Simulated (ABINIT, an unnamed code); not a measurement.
# SiC (Moissanite 3C): zone-centre phonons, part 2 of 4

Which modes does SiC (Moissanite 3C) have at the zone centre?

ABINIT 10.8.3; DFT PBEsol, scalar-relativistic, plane waves, PseudoDojo norm-conserving pseudopotentials.

So far. Step 3 (Ground state): The cell stands at -0.31 GPa: the relaxation ran with a smoothed cutoff, and the difference is a stress of the finite basis. The relaxed cell has a = 4.357 Å (conventional setting).

### 5. Zone-centre analysis

anaddb reads the merged derivatives, imposes the acoustic sum rule and charge neutrality, and adds the LO-TO term along chosen directions.

The input, anaddb.abi:

```
ddb_filepath "gamma_DDB"
output_file "anaddb.abo"
outdata_prefix "anaddb"
asr 1
chneut 1
enunit 2
eivec 1
nph1l 1
qph1l 0.0 0.0 0.0 1.0
dieflag 1
nph2l 3
qph2l 
    1.0 0.0 0.0 0.0
    0.0 0.0 1.0 0.0
    1.0 1.0 1.0 0.0
```

The input, mrgddb.in:

```
gamma_DDB
merged
2
dfpt_gammao_DS2_DDB
gso_DDB
```

The run is started by

```
$ mrgddb < mrgddb.in > mrgddb.log
$ OMP_NUM_THREADS=1 anaddb anaddb.abi > anaddb.log
```

Numbers of over 12 decimals in the logs are rounded to 6 here.

anaddb.abo, the main output file:

```text
[banners, grids, parts of the stress and lines that vanish by symmetry left out]
-outvars_anaddb: echo values of input variables ----------------------

 Flags :
[...]
Dielectric Tensor and Effective Charges
[...]
Effective charge tensors after
[...]
Phonon wavevector (reduced coordinates) :  0.00000  0.00000  0.00000
 Phonon energies in Hartree :
[...]
Phonon energies in meV     :
-  0.000000E+00  0.000000E+00  0.000000E+00  9.778146E+01  9.778146E+01
-  9.778146E+01
 Phonon frequencies in cm-1    :
-  0.000000E+00  0.000000E+00  0.000000E+00  7.886607E+02  7.886607E+02
-  7.886607E+02
 Phonon frequencies in Thz     :
-  0.000000E+00  0.000000E+00  0.000000E+00  2.364345E+01  2.364345E+01
-  2.364345E+01
 Phonon energies in Kelvin  :
-  0.000000E+00  0.000000E+00  0.000000E+00  1.134707E+03  1.134707E+03
-  1.134707E+03
[...]
-  1  0.00000000E+00  2.08016042E-07 -3.69884998E-03
-     0.00000000E+00  0.00000000E+00  0.00000000E+00
-  2  0.00000000E+00  2.08016039E-07 -3.69884993E-03
-     0.00000000E+00  0.00000000E+00  0.00000000E+00
[...]
-  1  2.36114764E-07  3.69884997E-03  2.08016042E-07
-     0.00000000E+00  0.00000000E+00  0.00000000E+00
-  2  2.36114761E-07  3.69884993E-03  2.08016039E-07
-     0.00000000E+00  0.00000000E+00  0.00000000E+00
[...]
-  1  3.69884998E-03 -2.36114764E-07  0.00000000E+00
-     0.00000000E+00  0.00000000E+00  0.00000000E+00
-  2  3.69884993E-03 -2.36114761E-07  0.00000000E+00
-     0.00000000E+00  0.00000000E+00  0.00000000E+00
[...]
-  1  1.10194492E-07  1.89002874E-07 -2.41888496E-03
-     0.00000000E+00  0.00000000E+00  0.00000000E+00
-  2 -2.57669424E-07 -4.41948238E-07  5.65611477E-03
-     0.00000000E+00  0.00000000E+00  0.00000000E+00
[...]
-  1  0.00000000E+00 -2.41888496E-03 -1.89000884E-07
-     0.00000000E+00  0.00000000E+00  0.00000000E+00
-  2 -1.02176401E-07  5.65611477E-03  4.41943584E-07
-     0.00000000E+00  0.00000000E+00  0.00000000E+00
[...]
-  1  2.41888497E-03  0.00000000E+00  1.10197906E-07
-     0.00000000E+00  0.00000000E+00  0.00000000E+00
-  2 -5.65611478E-03 -1.02156268E-07 -2.57677407E-07
-     0.00000000E+00  0.00000000E+00  0.00000000E+00
[...]
-     1          0.000000     0.000000    -0.000000     0.000000
-     2          0.000000     0.000000     0.000000     0.000000
-     3          0.000000    -0.000000    -0.000000     0.000000
-     4          0.000162     0.000277    -3.551046     3.551046
-     5          0.000064    -3.551046    -0.000277     3.551046
-     6          3.551046     0.000064     0.000162     3.551046
[...]
-   1     Real    0.0000E+00  0.0000E+00  0.0000E+00  0.0000E+00  0.0000E+00  0.0000E+00  0.0000E+00
[...]
-   2     Real    0.0000E+00  0.0000E+00  0.0000E+00  0.0000E+00  0.0000E+00  0.0000E+00  0.0000E+00
[...]
-   3     Real    0.0000E+00  0.0000E+00  0.0000E+00  0.0000E+00  0.0000E+00  0.0000E+00  0.0000E+00
[...]
-   4     Real    9.9034E-13  2.9134E-12  4.7719E-04  1.6986E-12 -2.1739E-08 -3.7286E-08  4.7719E-04
[...]
-   5     Real    1.5573E-13  4.7719E-04  2.9133E-12 -8.6204E-09 -6.7356E-13  3.7286E-08  4.7719E-04
[...]
-   6     Real    4.7719E-04  1.5566E-13  9.9040E-13  8.6187E-09  2.1740E-08  3.9264E-13  4.7719E-04
[...]
Phonon at Gamma, with non-analyticity in the
[...]
Phonon energies in Hartree :
[...]
Phonon energies in meV     :
-  0.000000E+00  0.000000E+00  0.000000E+00  9.778146E+01  9.778146E+01
-  1.186064E+02
 Phonon frequencies in cm-1    :
-  0.000000E+00  0.000000E+00  0.000000E+00  7.886607E+02  7.886607E+02
-  9.566252E+02
 Phonon frequencies in Thz     :
-  0.000000E+00  0.000000E+00  0.000000E+00  2.364345E+01  2.364345E+01
-  2.867890E+01
 Phonon energies in Kelvin  :
-  0.000000E+00  0.000000E+00  0.000000E+00  1.134707E+03  1.134707E+03
-  1.376370E+03
[...]
-  1  0.00000000E+00  2.07800881E-07 -3.69884998E-03
-     0.00000000E+00  0.00000000E+00  0.00000000E+00
-  2  0.00000000E+00  2.07800878E-07 -3.69884993E-03
-     0.00000000E+00  0.00000000E+00  0.00000000E+00
[...]
Phonon at Gamma, with non-analyticity in the
[...]
Phonon energies in Hartree :
[...]
Phonon energies in meV     :
-  0.000000E+00  0.000000E+00  0.000000E+00  9.778146E+01  9.778146E+01
-  1.186064E+02
 Phonon frequencies in cm-1    :
-  0.000000E+00  0.000000E+00  0.000000E+00  7.886607E+02  7.886607E+02
-  9.566252E+02
 Phonon frequencies in Thz     :
-  0.000000E+00  0.000000E+00  0.000000E+00  2.364345E+01  2.364345E+01
-  2.867890E+01
 Phonon energies in Kelvin  :
-  0.000000E+00  0.000000E+00  0.000000E+00  1.134707E+03  1.134707E+03
-  1.376370E+03
[...]
Phonon at Gamma, with non-analyticity in the
[...]
Phonon energies in Hartree :
[...]
Phonon energies in meV     :
-  0.000000E+00  0.000000E+00  0.000000E+00  9.778146E+01  9.778146E+01
-  1.186064E+02
 Phonon frequencies in cm-1    :
-  0.000000E+00  0.000000E+00  0.000000E+00  7.886607E+02  7.886607E+02
-  9.566252E+02
 Phonon frequencies in Thz     :
-  0.000000E+00  0.000000E+00  0.000000E+00  2.364345E+01  2.364345E+01
-  2.867890E+01
 Phonon energies in Kelvin  :
-  0.000000E+00  0.000000E+00  0.000000E+00  1.134707E+03  1.134707E+03
-  1.376370E+03
[...]
-  1  0.00000000E+00  3.69884999E-03  0.00000000E+00
-     0.00000000E+00  0.00000000E+00  0.00000000E+00
-  2  0.00000000E+00  3.69884994E-03  0.00000000E+00
-     0.00000000E+00  0.00000000E+00  0.00000000E+00
[...]
-  1  3.69884996E-03  0.00000000E+00  4.45607459E-07
-     0.00000000E+00  0.00000000E+00  0.00000000E+00
-  2  3.69884992E-03  0.00000000E+00  4.45612508E-07
-     0.00000000E+00  0.00000000E+00  0.00000000E+00
[...]
-  1  4.56862747E-04  1.43558773E-03 -1.89245048E-03
-     0.00000000E+00  0.00000000E+00  0.00000000E+00
-  2 -1.06828897E-03 -3.35685619E-03  4.42514516E-03
-     0.00000000E+00  0.00000000E+00  0.00000000E+00
[...]
-  1  1.92144375E-03 -1.35637662E-03 -5.65067132E-04
-     0.00000000E+00  0.00000000E+00  0.00000000E+00
-  2 -4.49294057E-03  3.17163568E-03  1.32130490E-03
-     0.00000000E+00  0.00000000E+00  0.00000000E+00
[...]
Direction                     Dielectric constant
[...]
0.00000   0.00000   1.00000     10.38590409
   1.00000   1.00000   1.00000     10.38590409
-
```

Read from the output:

```yaml
miss_of_the_charge_sum_rule: 0.008008 e
mean_static_dielectric_constant: 10.39
highest_mode_moved_by_the_lo_to_term: 956.6 cm⁻¹
```

No LO-TO term; unit eigenvectors of the mass-weighted matrix, from anaddb's displacements. Modes at Γ, with each element's share of the kinetic energy:

| mode | frequency (cm⁻¹) | symmetry | Si % | C % |
| --- | --- | --- | --- | --- |
| 1 | 0.0 | acoustic | 70 | 30 |
| 2 | 0.0 | acoustic | 70 | 30 |
| 3 | 0.0 | acoustic | 70 | 30 |
| 4 | 788.7 | T2 | 30 | 70 |
| 5 | 788.7 | T2 | 30 | 70 |
| 6 | 788.7 | T2 | 30 | 70 |

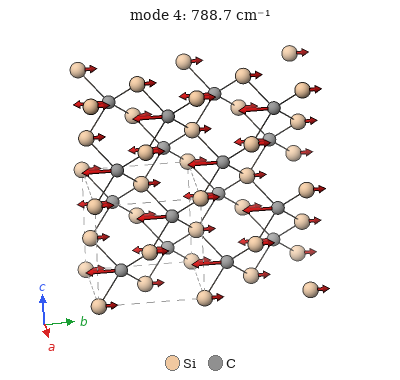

Displacement patterns of mode 4 at Γ; arrows are exaggerated. Bonds to atoms that aren't drawn are left out. 1×2×2 conventional cells are drawn. Some periodic images of atoms are drawn too.

Trace of the oscillator strength, degenerate modes summed. Infrared lines, with heights relative to the strongest:

| position (cm⁻¹) | lines merged | IR intensity, relative |
| --- | --- | --- |
| 789 | 3 | 100 |

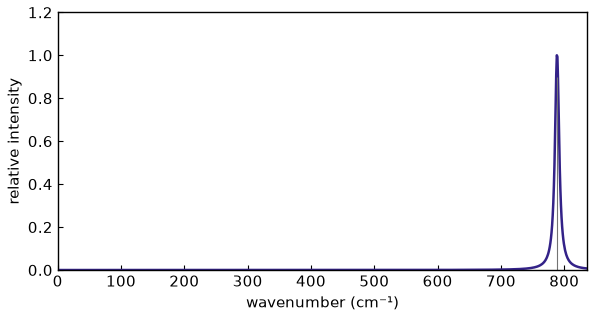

The infrared spectrum, broadened with Lorentzians of width 8 cm⁻¹; bars mark the lines.

Static dielectric tensor (ions relaxed, fixed cell):

```
10.39  0.00  0.00
 0.00 10.39  0.00
 0.00  0.00 10.39
```

The rule moves no optical mode by more than 0.1 cm⁻¹.

### 6. Phonons on a q mesh

Linear response treats each wavevector in the unit cell, with no supercell; the 2×2×2 mesh fixes the range of the force constants to be had.

The input, dfpt_q.abi:

```
ndtset 2

# wavevectors
qpt1 0.5 0.0 0.0
qpt2 0.5 0.5 0.0

# displacements
getwfk_filepath "gso_WFK"
getwfq_filepath "gso_WFK"
kptopt 3
nqpt 1
rfphon 1
rfatpol 1 2
rfdir 1 1 1
tolvrs 1.0d-10
prtwf 0

# basis, mesh and filling
ecut 37.0
ngkpt 10 10 10
nshiftk 1
shiftk 0.0 0.0 0.0
istwfk *1
occopt 1
nband 4
nstep 100
diemac 9.0
prtebands 0
prtgsr 0
useylm 1

# cell and atoms
acell 3*1.0 Angstrom
rprim 
    0.0 2.17874765 2.17874765
    2.17874765 0.0 2.17874765
    2.17874765 2.17874765 0.0
ntypat 2
znucl 14 6
natom 2
typat 1 2
xred 
    0.0 0.0 0.0
    0.25 0.25 0.25
pp_dirpath "./pseudo"
pseudos "Si.upf, C.upf"
```

The run is started by

```
$ OMP_NUM_THREADS=1 mpirun -n 8 abinit dfpt_q.abi > dfpt_q.log
```

dfpt_q.abo, the main output file:

```text
[banners, grids, parts of the stress and lines that vanish by symmetry left out]
- input  file    -> dfpt_q.abi
- output file    -> dfpt_q.abo
- root for input  files -> dfpt_qi
[...]
DATASET    1 : space group F-4 3 m (#216); Bravais cF (face-center cubic)
[...]
nfft =       32768          nkpt =        1000
[...]
DATASET    2 : space group F-4 3 m (#216); Bravais cF (face-center cubic)
[...]
nfft =       32768          nkpt =        1000
[...]
== DATASET  1 ==================================================================
[...]
cutoff_energies: {ecut:  37.0, pawecutdg:  -1.0, }
[...]
Perturbation : displacement of atom   1   along direction   1
[...]
-ETOT  1   12.239204047474     -6.901E+01 8.307E-01 6.604E+03
 ETOT  2   11.649094561591     -5.901E-01 1.314E-02 2.615E+03
 ETOT  3   11.251015559805     -3.981E-01 5.275E-03 6.256E+01
 ETOT  4   11.227252799630     -2.376E-02 3.847E-04 1.431E+01
 ETOT  5   11.224713790526     -2.539E-03 3.483E-05 4.115E-02
[...]
At SCF step   11       vres2   =  3.26E-11 < tolvrs=  1.00E-10 =>converged.
[...]
Perturbation : displacement of atom   1   along direction   2
[...]
-ETOT  1   7.331966     -4.582E+01 4.989E-01 5.142E+02
[...]
At SCF step    9       vres2   =  8.38E-11 < tolvrs=  1.00E-10 =>converged.
[...]
Perturbation : displacement of atom   2   along direction   1
[...]
-ETOT  1   15.705708531432     -5.786E+02 1.795E+00 4.606E+04
[...]
At SCF step   11       vres2   =  3.84E-11 < tolvrs=  1.00E-10 =>converged.
[...]
Perturbation : displacement of atom   2   along direction   2
[...]
-ETOT  1   9.310559     -5.569E+02 2.403E+00 5.687E+03
[...]
At SCF step   10       vres2   =  2.74E-11 < tolvrs=  1.00E-10 =>converged.
[...]
Phonon wavevector (reduced coordinates) :  0.50000  0.00000  0.00000
 Phonon energies in Hartree :
[...]
Phonon frequencies in cm-1    :
-  2.551870E+02  2.551870E+02  6.067392E+02  7.635430E+02  7.635430E+02
-  8.258495E+02
[...]
== DATASET  2 ==================================================================
[...]
cutoff_energies: {ecut:  37.0, pawecutdg:  -1.0, }
[...]
-  6.00000   4.00000  180301                  znucl, zion, pspdat
[...]
Perturbation : displacement of atom   1   along direction   1
[...]
-ETOT  1   11.461353132997     -5.995E+01 6.984E-01 2.038E+03
[...]
At SCF step   11       vres2   =  7.68E-11 < tolvrs=  1.00E-10 =>converged.
[...]
Perturbation : displacement of atom   2   along direction   1
[...]
-ETOT  1   13.550660742839     -5.709E+02 5.527E+00 2.435E+04
[...]
ETOT  9   8.978125     -2.874E-10 1.382E-08 2.673E-08
 ETOT 10   8.978125     -2.365E-11 5.192E-10 3.439E-11
 At SCF step   10       vres2   =  3.44E-11 < tolvrs=  1.00E-10 =>converged.
[...]
Phonon wavevector (reduced coordinates) :  0.50000  0.50000  0.00000
 Phonon energies in Hartree :
[...]
Phonon frequencies in cm-1    :
-  3.581307E+02  3.581307E+02  6.268428E+02  7.587941E+02  7.587941E+02
-  8.147719E+02
[...]
strten1     0.0000000000E+00  0.0000000000E+00  0.0000000000E+00
           strten2     0.0000000000E+00  0.0000000000E+00  0.0000000000E+00
================================================================================
```

Numbers from this step:

| Property | Result |
| --- | --- |
| lowest mode on the q mesh (acoustic ones at the zone centre apart) | 255.2 cm⁻¹ |

Frequencies (cm⁻¹) before the sum rule at the irreducible wavevectors but Γ, which is solved apart; negative means imaginary. Frequencies by wavevector:

| q (fractions) | star | mode 1 | mode 2 | mode 3 | mode 4 | mode 5 | mode 6 |
| --- | --- | --- | --- | --- | --- | --- | --- |
| 0.5 0 0 | 4 | 255.2 | 255.2 | 606.7 | 763.5 | 763.5 | 825.9 |
| 0.5 0.5 0 | 3 | 358.1 | 358.1 | 626.8 | 758.8 | 758.8 | 814.8 |

### 7. Dispersion

anaddb transforms the dynamical matrices to force constants, with the dipole-dipole part treated apart, and back along the path; points of the mesh come back as solved, but for the sum rule and, in polar crystals, the LO-TO term at Γ; the rest is interpolation.

The input, anaddb.abi:

```
ddb_filepath "all_DDB"
output_file "anaddb.abo"
outdata_prefix "anaddb"
ifcflag 1
ngqpt 2 2 2
nqshft 1
q1shft 0.0 0.0 0.0
asr 1
chneut 1
dipdip 1
dipquad 0
quadquad 0
enunit 0
eivec 0
nph1l 62
qph1l 
    -5.0d-06 -5.0d-06 0.0 1.0
    -0.05 -0.05 0.0 1.0
    -0.1 -0.1 0.0 1.0
    -0.15 -0.15 0.0 1.0
    -0.2 -0.2 0.0 1.0
    -0.25 -0.25 0.0 1.0
    -0.3 -0.3 0.0 1.0
    -0.35 -0.35 0.0 1.0
    -0.4 -0.4 0.0 1.0
    -0.45 -0.45 0.0 1.0
    -0.5 -0.5 0.0 1.0
    -0.4875 -0.4875 0.025 1.0
    -0.475 -0.475 0.05 1.0
    -0.4625 -0.4625 0.075 1.0
    -0.45 -0.45 0.1 1.0
    -0.4375 -0.4375 0.125 1.0
    -0.425 -0.425 0.15 1.0
    -0.4125 -0.4125 0.175 1.0
    -0.4 -0.4 0.2 1.0
    -0.3875 -0.3875 0.225 1.0
    -0.375 -0.375 0.25 1.0
    -0.375 0.0 0.375 1.0
    -0.3375 0.0 0.3375 1.0
    -0.3 0.0 0.3 1.0
    -0.2625 0.0 0.2625 1.0
    -0.225 0.0 0.225 1.0
    -0.1875 0.0 0.1875 1.0
    -0.15 0.0 0.15 1.0
    -0.1125 0.0 0.1125 1.0
    -0.075 0.0 0.075 1.0
    -0.0375 0.0 0.0375 1.0
    0.0 0.0 5.0d-06 1.0
    0.0 0.0 0.05 1.0
    0.0 0.0 0.1 1.0
    0.0 0.0 0.15 1.0
    0.0 0.0 0.2 1.0
    0.0 0.0 0.25 1.0
    0.0 0.0 0.3 1.0
    0.0 0.0 0.35 1.0
    0.0 0.0 0.4 1.0
    0.0 0.0 0.45 1.0
    0.0 0.0 0.5 1.0
    -0.05 -0.025 0.475 1.0
    -0.1 -0.05 0.45 1.0
    -0.15 -0.075 0.425 1.0
    -0.2 -0.1 0.4 1.0
    -0.25 -0.125 0.375 1.0
    -0.3 -0.15 0.35 1.0
    -0.35 -0.175 0.325 1.0
    -0.4 -0.2 0.3 1.0
    -0.45 -0.225 0.275 1.0
    -0.5 -0.25 0.25 1.0
    -0.5 -0.275 0.225 1.0
    -0.5 -0.3 0.2 1.0
    -0.5 -0.325 0.175 1.0
    -0.5 -0.35 0.15 1.0
    -0.5 -0.375 0.125 1.0
    -0.5 -0.4 0.1 1.0
    -0.5 -0.425 0.075 1.0
    -0.5 -0.45 0.05 1.0
    -0.5 -0.475 0.025 1.0
    -0.5 -0.5 0.0 1.0
```

The input, mrgddb.in:

```
all_DDB
merged
3
dfpt_gammao_DS2_DDB
dfpt_qo_DS1_DDB
dfpt_qo_DS2_DDB
```

The run is started by

```
$ mrgddb < mrgddb.in > mrgddb.log
$ OMP_NUM_THREADS=1 anaddb anaddb.abi > anaddb.log
```

anaddb.abo, the main output file:

```text
[banners, grids, parts of the stress and lines that vanish by symmetry left out]
-outvars_anaddb: echo values of input variables ----------------------

 Flags :
[...]
Dielectric Tensor and Effective Charges
[...]
Effective charge tensors after
[...]
Phonon wavevector (reduced coordinates) : -0.00000 -0.00000  0.00000
 Phonon energies in Hartree :
[...]
Phonon frequencies in cm-1    :
-  5.397199E-03  5.397216E-03  8.582852E-03  7.886607E+02  7.886607E+02
-  9.566252E+02
[...]
Phonon wavevector (reduced coordinates) : -0.05000 -0.05000  0.00000
 Phonon energies in Hartree :
[...]
Phonon frequencies in cm-1    :
-  5.345097E+01  5.345097E+01  8.551425E+01  7.877949E+02  7.877949E+02
-  9.544525E+02
[...]
Phonon wavevector (reduced coordinates) : -0.10000 -0.10000  0.00000
 Phonon energies in Hartree :
[...]
Phonon frequencies in cm-1    :
-  1.059740E+02  1.059740E+02  1.697665E+02  7.853174E+02  7.853174E+02
-  9.480147E+02
[...]
Phonon wavevector (reduced coordinates) : -0.15000 -0.15000  0.00000
 Phonon energies in Hartree :
[...]
Phonon frequencies in cm-1    :
-  1.565746E+02  1.565746E+02  2.515164E+02  7.815637E+02  7.815637E+02
-  9.375376E+02
[...]
Phonon wavevector (reduced coordinates) : -0.20000 -0.20000  0.00000
 Phonon energies in Hartree :
[...]
Phonon frequencies in cm-1    :
-  2.041463E+02  2.041463E+02  3.295572E+02  7.770210E+02  7.770210E+02
-  9.233544E+02
  Phonon wavevector (reduced coordinates) : -0.25000 -0.25000  0.00000
 Phonon energies in Hartree :
[...]
Phonon frequencies in cm-1    :
-  2.474656E+02  2.474656E+02  4.027030E+02  7.722385E+02  7.722385E+02
-  9.058777E+02
  Phonon wavevector (reduced coordinates) : -0.30000 -0.30000  0.00000
 Phonon energies in Hartree :
[...]
Phonon frequencies in cm-1    :
-  2.852374E+02  2.852374E+02  4.697173E+02  7.677364E+02  7.677364E+02
-  8.856348E+02
  Phonon wavevector (reduced coordinates) : -0.35000 -0.35000  0.00000
 Phonon energies in Hartree :
[...]
Phonon frequencies in cm-1    :
-  3.161876E+02  3.161876E+02  5.290988E+02  7.639318E+02  7.639318E+02
-  8.634692E+02
  Phonon wavevector (reduced coordinates) : -0.40000 -0.40000  0.00000
 Phonon energies in Hartree :
[...]
Phonon frequencies in cm-1    :
-  3.391838E+02  3.391838E+02  5.785164E+02  7.610982E+02  7.610982E+02
-  8.411242E+02
  Phonon wavevector (reduced coordinates) : -0.45000 -0.45000  0.00000
 Phonon energies in Hartree :
[...]
Phonon frequencies in cm-1    :
-  3.533476E+02  3.533476E+02  6.135580E+02  7.593714E+02  7.593714E+02
-  8.225356E+02
  Phonon wavevector (reduced coordinates) : -0.50000 -0.50000  0.00000
 Phonon energies in Hartree :
[...]
Phonon frequencies in cm-1    :
-  3.581306E+02  3.581306E+02  6.268428E+02  7.587939E+02  7.587939E+02
-  8.147716E+02
  Phonon wavevector (reduced coordinates) : -0.48750 -0.48750  0.02500
 Phonon energies in Hartree :
[...]
Phonon frequencies in cm-1    :
-  3.578864E+02  3.596077E+02  6.261446E+02  7.587840E+02  7.589412E+02
-  8.145309E+02
  Phonon wavevector (reduced coordinates) : -0.47500 -0.47500  0.05000
 Phonon energies in Hartree :
[...]
Phonon frequencies in cm-1    :
-  3.571531E+02  3.639628E+02  6.240669E+02  7.587557E+02  7.593599E+02
-  8.138271E+02
  Phonon wavevector (reduced coordinates) : -0.46250 -0.46250  0.07500
 Phonon energies in Hartree :
[...]
Phonon frequencies in cm-1    :
-  3.559288E+02  3.709750E+02  6.206580E+02  7.587135E+02  7.599844E+02
-  8.127145E+02
[...]
-  2.551868E+02  2.551868E+02  6.067392E+02  7.635428E+02  7.635428E+02
-  8.258492E+02
  Phonon wavevector (reduced coordinates) : -0.05000 -0.02500  0.47500
 Phonon energies in Hartree :
[...]
Phonon frequencies in cm-1    :
-  2.573110E+02  2.634368E+02  6.052437E+02  7.634326E+02  7.643694E+02
-  8.245807E+02
  Phonon wavevector (reduced coordinates) : -0.10000 -0.05000  0.45000
 Phonon energies in Hartree :
[...]
Phonon frequencies in cm-1    :
-  2.636124E+02  2.861025E+02  6.007926E+02  7.631480E+02  7.665741E+02
-  8.209992E+02
  Phonon wavevector (reduced coordinates) : -0.15000 -0.07500  0.42500
 Phonon energies in Hartree :
[...]
Phonon frequencies in cm-1    :
-  2.738647E+02  3.183677E+02  5.935103E+02  7.628197E+02  7.693687E+02
-  8.157722E+02
  Phonon wavevector (reduced coordinates) : -0.20000 -0.10000  0.40000
 Phonon energies in Hartree :
[...]
Phonon frequencies in cm-1    :
-  2.876629E+02  3.550423E+02  5.836797E+02  7.626377E+02  7.715528E+02
-  8.099882E+02
  Phonon wavevector (reduced coordinates) : -0.25000 -0.12500  0.37500
 Phonon energies in Hartree :
[...]
Phonon frequencies in cm-1    :
-  3.044071E+02  3.916171E+02  5.718975E+02  7.628113E+02  7.717871E+02
-  8.049744E+02
  Phonon wavevector (reduced coordinates) : -0.30000 -0.15000  0.35000
 Phonon energies in Hartree :
[...]
Phonon frequencies in cm-1    :
[...]
Phonon wavevector (reduced coordinates) : -0.50000 -0.47500  0.02500
 Phonon energies in Hartree :
[...]
Phonon frequencies in cm-1    :
-  3.587565E+02  3.599695E+02  6.254493E+02  7.587662E+02  7.590956E+02
-  8.142910E+02
  Phonon wavevector (reduced coordinates) : -0.50000 -0.50000  0.00000
 Phonon energies in Hartree :
[...]
Phonon frequencies in cm-1    :
-  3.581306E+02  3.581306E+02  6.268428E+02  7.587939E+02  7.587939E+02
-  8.147716E+02
-
```

Read from the output:

| Property | Result |
| --- | --- |
| lowest frequency on the path | 0 cm⁻¹ |

Anaddb, dipole-dipole term. The phonon branches at the labelled points (cm⁻¹):

| point | branch 1 | branch 2 | branch 3 | branch 4 | branch 5 | branch 6 |
| --- | --- | --- | --- | --- | --- | --- |
| Γ | 0 | 0 | 0 | 789 | 789 | 957 |
| X | 358 | 358 | 627 | 759 | 759 | 815 |
| U | 333 | 457 | 567 | 759 | 763 | 803 |
| jump to K | 333 | 457 | 567 | 759 | 763 | 803 |
| Γ | 0 | 0 | 0 | 789 | 789 | 957 |
| L | 255 | 255 | 607 | 764 | 764 | 826 |
| W | 384 | 459 | 544 | 757 | 769 | 795 |
| X | 358 | 358 | 627 | 759 | 759 | 815 |

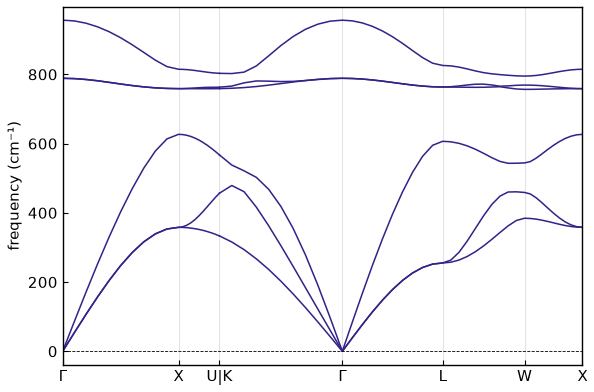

Phonon branches along the path.

All branches are real along the path.

(Part 2 of 4 ends here.)

[Host names and launcher messages were left out of these logs when they were recorded.]

[Logs are printed without paths, hosts, clocks, repeated set-up lines and the standing remarks that a program may print on its own settings, such as how far it seeks lower states.]

[Hosts, paths, dates, database ids (printed as entryN), source tags and the programs' standing remarks are cut or masked in the printed files.]
